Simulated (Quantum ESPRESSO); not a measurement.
# Zone-centre vibrations of TlBr

TlBr (space group Fm3̄m, No. 225); a = 6.418 Å. Zone-centre modes computed with LDA in Quantum ESPRESSO (a plane-wave cutoff of 844 eV and 6 × 6 × 6 k-points), at the computed lattice constants. Each line is drawn with a width of 4 cm⁻¹, chosen for the plot; the lines are those of transverse modes, and the longitudinal ones of polar modes lie higher.

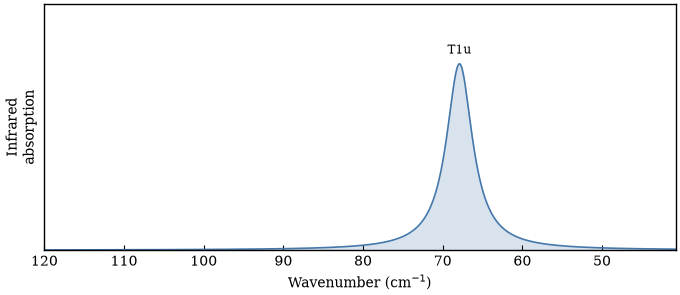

With two atoms in the primitive cell there are 3 optical modes. The two transverse ones lie at 67.9 cm⁻¹; the longitudinal one is lifted by its electric field.

TlBr normally takes another structure (Pm3̄m).

Measured cost of this study's runs, whether or not they are used above (LDA, TlBr, 2 atoms, k-mesh 6×6×6, cutoff 62 Ry), on shared hosts:

| program | run | hardware | wall time |
| --- | --- | --- | --- |
| Quantum ESPRESSO's pw.x | SCF | 2 MPI ranks of AMD EPYC 9R14 (Zen 4) | 6.1 s |
| Quantum ESPRESSO's ph.x | phonons by linear response | 2 MPI ranks of AMD EPYC 9R14 (Zen 4) | 5.4 min |
| Quantum ESPRESSO's dynmat.x | zone-centre modes, IR and Raman | 1 thread of AMD EPYC 9R14 (Zen 4) | 0.65 s |

Each time is that of one step. Some steps read the files of earlier runs, which need not all be listed here.

[This study's Quantum ESPRESSO runs used a patched development version (8.0dev).]
